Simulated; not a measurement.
# Atoms in Ge

Ge in the tetragonal space group I4₁/amd, with a = 5.126 Å and c = 2.793 Å. This is the relaxed structure, by PBEsol.

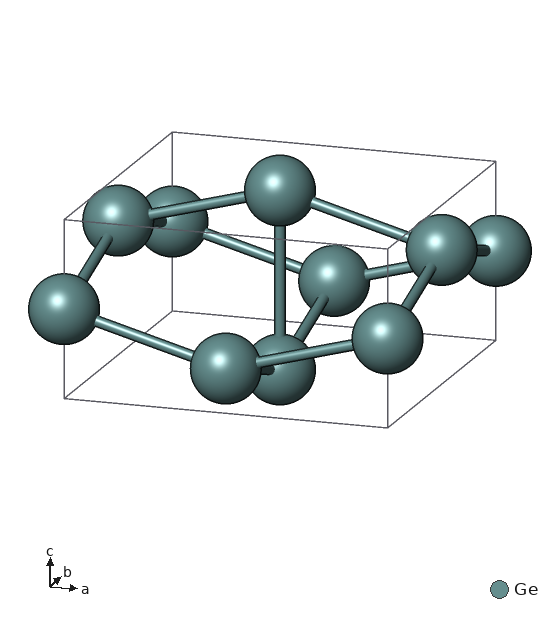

Thin lines mark the conventional cell.

Each Ge has six Ge neighbours, four at 2.66 Å and two at 2.79 Å. The bonds link all atoms into one three-dimensional net.

With 4 formula units in a cell of 73.4 Å³ the density is 6.57 g/cm³. Ge normally takes another structure (Fd3̄m).

The underlying crystal structure is not the ambient form of Ge, or its cell was measured under non-ambient conditions.

Run time: 18 s on 4 threads of Arm Neoverse V1, shared host (cell relaxation, PBEsol, Ge, 2 atoms, k-mesh 16×16×16, cutoff 420 eV).
